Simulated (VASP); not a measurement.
# GaP: polarisation by the Berry phase

Aim: the change of polarisation as one atom of GaP moves. The cell is of the zinc-blende type, one of the forms listed for this formula. The start is a cell from a database of measured crystal structures.

Method: PBE; plane waves and PAW (Ga_d, P), in the first sound run; inputs show where later runs differ, in VASP 6.6.1.

**1. The structure**

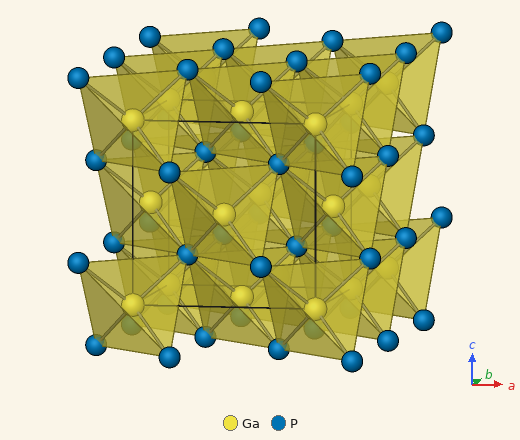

The starting structure, seen slightly off an axis (gallium yellow, phosphorus blue). 1×2×1 cells are drawn. This picture shows the conventional cell, with its axes. Some periodic images of atoms are drawn too.

As a file:

```xyz
2
Lattice="0.0000 2.7252 2.7252 2.7252 0.0000 2.7252 2.7252 2.7252 0.0000" Properties=species:S:1:pos:R:3 pbc="T T T"
Ga    0.0000    0.0000    0.0000
P     4.0879    4.0879    4.0879
```

**2. Ground state**

Linear response needs an insulator, so the gap is checked first.

Contents of INCAR:

```
SYSTEM = GaP
PREC = Accurate
ENCUT = 400
EDIFF = 1E-07
NELM = 100
ISMEAR = 0
SIGMA = 0.01
LREAL = .FALSE.
ALGO = Normal
GGA = PE
NBANDS = 15
LORBIT = 11
LWAVE = .FALSE.
LCHARG = .FALSE.
KPAR = 2
```

Contents of POSCAR:

```
GaP
1.0
    0.0000000000      2.7252500000      2.7252500000
    2.7252500000      0.0000000000      2.7252500000
    2.7252500000      2.7252500000      0.0000000000
Ga P
1 1
Direct
    0.0000000000      0.0000000000      0.0000000000
    0.7500000000      0.7500000000      0.7500000000
```

Contents of KPOINTS:

```
Automatic mesh
0
Gamma
8 8 8
0 0 0
```

Potentials, in the order of the species: Ga_d and P (PBE family, release 64).

The run is started by

```bash
$ mpirun -np 2 vasp_std
```

Output:

```text
[banner, memory and clock lines left out]
running    2 mpi-ranks, on    1 nodes
 distrk:  each k-point on    1 cores,    2 groups
 distr:  one band on    1 cores,    1 groups

 POSCAR found type information on POSCAR GaP
 POSCAR found :  2 types and       2 ions
 LDA part: xc-table for (Slater+PW92), standard interpolation
 POSCAR, INCAR and KPOINTS ok, starting setup
 FFT: planning ... GRIDC
 FFT: planning ... GRID_SOFT
 FFT: planning ... GRID
 WAVECAR not read
 entering main loop
       N       E                     dE             d eps       ncg     rms          rms(c)
DAV:   1     0.734999256355E+02    0.73500E+02   -0.79844E+03   894   0.147E+03
DAV:   2    -0.368793578451E+01   -0.77188E+02   -0.74224E+02   989   0.289E+02
DAV:   3    -0.929169256836E+01   -0.56038E+01   -0.55797E+01  1052   0.652E+01
DAV:   4    -0.938204407962E+01   -0.90352E-01   -0.90328E-01  1069   0.892E+00
DAV:   5    -0.938400221602E+01   -0.19581E-02   -0.19577E-02  1116   0.114E+00    0.425E+00
DAV:   6    -0.913835200819E+01    0.24565E+00   -0.39859E-01  1340   0.110E+01    0.280E+00
DAV:   7    -0.911163361087E+01    0.26718E-01   -0.99127E-02  1155   0.219E+00    0.113E+00
DAV:   8    -0.911189660383E+01   -0.26299E-03   -0.13967E-02  1046   0.153E+00    0.180E-01
DAV:   9    -0.911227177949E+01   -0.37518E-03   -0.14196E-03  1126   0.561E-01    0.841E-02
DAV:  10    -0.911233920014E+01   -0.67421E-04   -0.11143E-04  1292   0.114E-01    0.403E-02
DAV:  11    -0.911240947202E+01   -0.70272E-04   -0.98868E-05  1010   0.882E-02    0.502E-03
DAV:  12    -0.911240911382E+01    0.35821E-06   -0.30427E-06  1121   0.245E-02    0.275E-03
DAV:  13    -0.911240946022E+01   -0.34640E-06   -0.96276E-07  1087   0.844E-03    0.189E-03
DAV:  14    -0.911240945605E+01    0.41755E-08   -0.31066E-08   785   0.179E-03
   1 F= -.91124095E+01 E0= -.91124095E+01  d E =-.318405E-32
```

The job ended after 9.6 s (2 MPI ranks of AMD EPYC 7R43, shared host; peak memory 0.24 GiB; 18 s of CPU time).

Lines that name or quote the potential files are left out of all logs, and their timing lines are given in words.

Parts of OUTCAR (step 2):

```text
ion  position               nearest neighbor table
   1  0.000  0.000  0.000-   2 2.36   2 2.36   2 2.36   2 2.36
   2  0.750  0.750  0.750-   1 2.36   1 2.36   1 2.36   1 2.36

  LATTYP: Found a face centered cubic cell.
 ALAT       =     5.4505000000

 Subroutine GETGRP returns: Found 24 space group operations
 (whereof 24 operations were pure point group operations)

The static configuration has the point symmetry T_d .

 Found     29 irreducible k-points:

   k-points           NKPTS =     29   k-points in BZ     NKDIM =     29   number of bands    NBANDS=     15

   dimension x,y,z NGX =    28 NGY =   28 NGZ =   28
   dimension x,y,z NGXF=    56 NGYF=   56 NGZF=   56

   ENCUT  =  400.0 eV  29.40 Ry    5.42 a.u.   6.29  6.29  6.29*2*pi/ulx,y,z

   NELECT =      18.0000    total number of electrons

 k-points in reciprocal lattice and weights: Automatic mesh
   0.00000000  0.00000000  0.00000000       0.002
   0.12500000  0.00000000  0.00000000       0.016
   0.25000000  0.00000000  0.00000000       0.016
   0.37500000  0.00000000  0.00000000       0.016
   0.50000000  0.00000000  0.00000000       0.008
   0.12500000  0.12500000  0.00000000       0.012
   0.25000000  0.12500000  0.00000000       0.047
   0.37500000  0.12500000  0.00000000       0.047
   0.50000000  0.12500000  0.00000000       0.047
[...]
-0.37500000  0.50000000  0.12500000       0.023
  -0.25000000  0.50000000  0.25000000       0.012

 average (electrostatic) potential at core
       1 -65.3825       2 -83.4042

 E-fermi :   4.7332

 k-point     1 :       0.0000    0.0000    0.0000
  band No.  band energies     occupation
    ...
      5      -9.7991      2.00000
      6      -7.8408      2.00000
      7       4.6529      2.00000
      8       4.6529      2.00000
      9       4.6529      2.00000
     10       6.4766      0.00000
     11       8.5386      0.00000
     12       8.5386      0.00000
     13       8.5386      0.00000
     14      13.4577      0.00000
    ...

 k-point     2 :       0.1250    0.0000    0.0000
  band No.  band energies     occupation
    ...
      5      -9.7992      2.00000
      6      -7.6384      2.00000
      7       3.0239      2.00000
      8       4.4232      2.00000
      9       4.4232      2.00000
     10       7.1008      0.00000
     11       8.8886      0.00000
     12       8.8886      0.00000
     13       9.1223      0.00000
     14      13.8167      0.00000
    ...

 k-point     3 :       0.2500    0.0000    0.0000
  band No.  band energies     occupation
    ...
      5      -9.7981      2.00000
      6      -7.0647      2.00000
      7       0.7767      2.00000
      8       3.9905      2.00000
      9       3.9905      2.00000
     10       6.8065      0.00000
     11       9.3954      0.00000
     12       9.3954      0.00000
     13      11.0038      0.00000
     14      13.6341      0.00000
    ...

  Total        0.5766248      0.5766248      0.5766248      0.0000000     -0.0000000      0.0000000
  in kB       22.8220596     22.8220596     22.8220596      0.0000000     -0.0000000      0.0000000
  external PRESSURE =      22.8220596 kB  Pullay stress =       0.0000000 kB

  energy-cutoff  :      400.00
  volume of cell :       40.48
      direct lattice vectors                 reciprocal lattice vectors
     0.000000000  2.725250000  2.725250000    -0.183469406  0.183469406  0.183469406
     2.725250000  0.000000000  2.725250000     0.183469406 -0.183469406  0.183469406
     2.725250000  2.725250000  0.000000000     0.183469406  0.183469406 -0.183469406

 POSITION                                       TOTAL-FORCE (eV/Angst)
 -----------------------------------------------------------------------------------
      0.00000      0.00000      0.00000        -0.000000      0.000000      0.000000
      4.08788      4.08788      4.08788         0.000000     -0.000000     -0.000000
 -----------------------------------------------------------------------------------
    total drift:                               -0.000002     -0.000002     -0.000002

  FREE ENERGIE OF THE ION-ELECTRON SYSTEM (eV)
  ---------------------------------------------------
  free  energy   TOTEN  =        -9.1124094560 eV

  energy  without entropy=       -9.1124094560  energy(sigma->0) =       -9.11240946

 total charge
# of ion       s       p       d       tot
------------------------------------------
    1        0.862   0.849  10.012  11.723
    2        1.021   1.524   0.000   2.545
--------------------------------------------------
tot          1.882   2.374  10.012  14.268

[... 3 further parts left out ...]
```

The gap is read on the k-mesh alone, so it is an upper bound where the band edges lie off the mesh.

Numbers from this step:

| Quantity | Value |
| --- | --- |
| free energy (TOTEN) | -9.112 eV |
| Fermi energy | 4.733 eV |
| pressure | 2.282 GPa |
| gap on the k-mesh | 1.639 eV |
| least direct gap on the k-mesh | 1.824 eV |

The cell has a gap of 1.64 eV on this mesh and a pressure of +2.3 GPa, which holds the misfit of the given cell and coordinates with this functional, and any error of cutoff, mesh and data sets. Spin-orbit coupling is left out, which can shift or reorder these edges.

[end of part 1 of 3]

[Lines on the potential files, build, host, timing and source positions are cut from VASP's logs without a mark.]

[Logs are printed without paths, hosts, clocks, repeated set-up lines and the standing remarks that a program may print on its own settings, such as how far it seeks lower states.]

[Hosts, paths, dates, database ids (printed as entryN), source tags and the programs' standing remarks are cut or masked in the printed files.]
